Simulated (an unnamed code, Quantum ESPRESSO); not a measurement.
# One crystal, two programs: phonons of ZrN

ZrN (space group Fm3̄m, No. 225). All runs use LDA. The cells differ a little: a = 4.528 Å (Quantum ESPRESSO) and a = 4.524 Å (unnamed code).

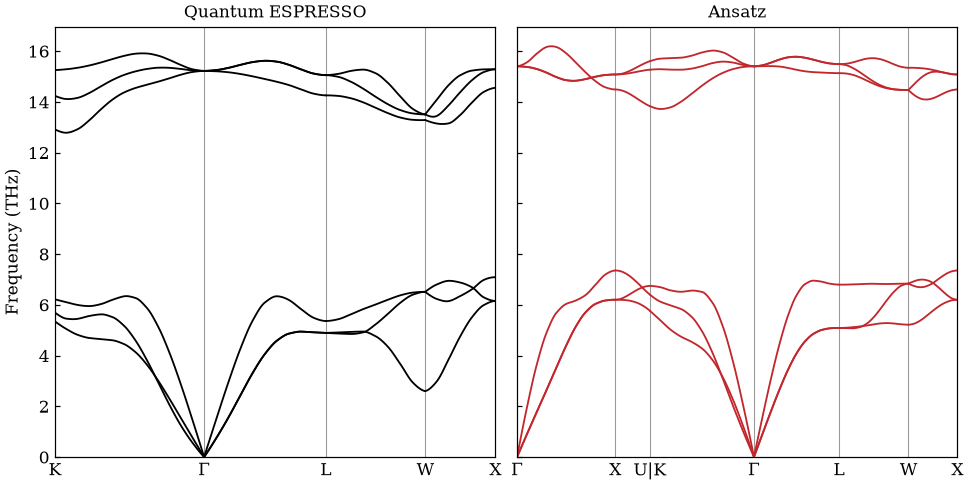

```
branch at W  Quantum ESPRESSO (THz)  unnamed (THz)
          1                    2.60          5.22
          2                    6.51          6.84
          3                    6.51          6.84
          4                   13.28         14.47
          5                   13.51         14.47
          6                   13.51         15.34
```

The programs don't agree on all branches. The largest difference at the labelled points that lie on all the meshes is 2.62 THz, at W between Quantum ESPRESSO and the unnamed code: 16.2 % of the highest frequency. Besides the program, at least the pseudopotentials, the smearing, the cutoffs and the k-point meshes differ between the runs. The plot alone doesn't tell which run is closer to the truth.

Unless a measurement is named, the values are calculated.

Measured cost (LDA, ZrN, 2 atoms), on shared hosts:

| program | run | k-mesh | cutoff | q-mesh | hardware | wall time |
| --- | --- | --- | --- | --- | --- | --- |
| unnamed code | DFPT phonons | 20×20×20 | 420 eV | 4×4×4 | 4 threads of Intel Xeon at 2.70GHz | 13 min |

Each time is that of one step. Some steps read the files of earlier runs, which need not all be listed here.

[This study's Quantum ESPRESSO runs used version 7.5.]
